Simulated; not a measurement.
# Refractive index and extinction of TlCl

TlCl, cubic, space group Pm3̄m (No. 221), with a = 3.834 Å. The response was computed with LDA, from independent transitions between the bands, on a mesh of 6 × 6 × 6 k-points, with Gaussian lines of 0.17 eV full width. The curves follow from the dielectric function.

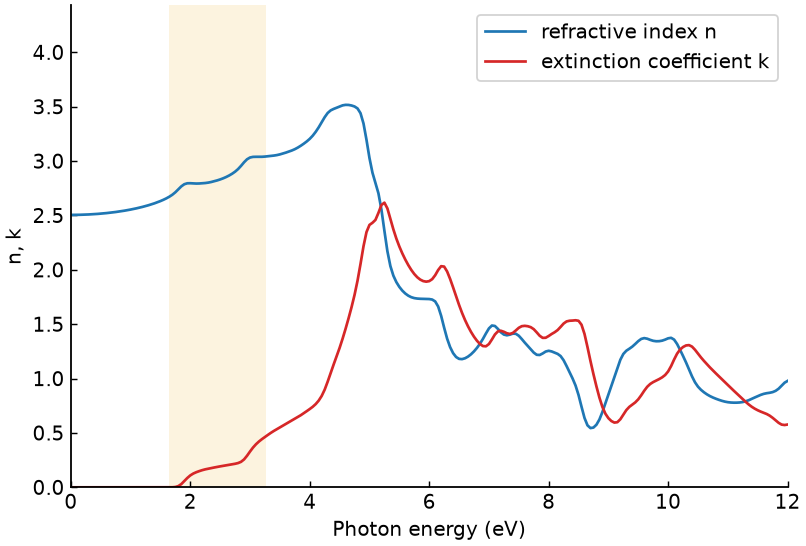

Far below the gap n is 2.50, and at 1 eV it has grown to 2.55. The smallest vertical gap on the mesh is 1.86 eV. n is largest at 4.6 eV, with 3.52. k, which sets how fast the wave dies away, is largest at 5.2 eV (2.62). Visible light is shaded.

Weak waves in the curves can still stem from the k-mesh. Excitons are missing, so measured absorption is stronger near its onset. Local fields are left out too. LDA as a rule gives too small a gap, while the missing spin–orbit coupling, sizeable for Tl, as a rule widens it.

Cost of the run (SCF and optical response, LDA, TlCl, 2 atoms, k-mesh 6×6×6, cutoff 420 eV, dense mesh 6×6×6): 7.7 s of wall time on 4 threads of Intel Xeon at 2.50GHz (Skylake/Cascade Lake), shared host.
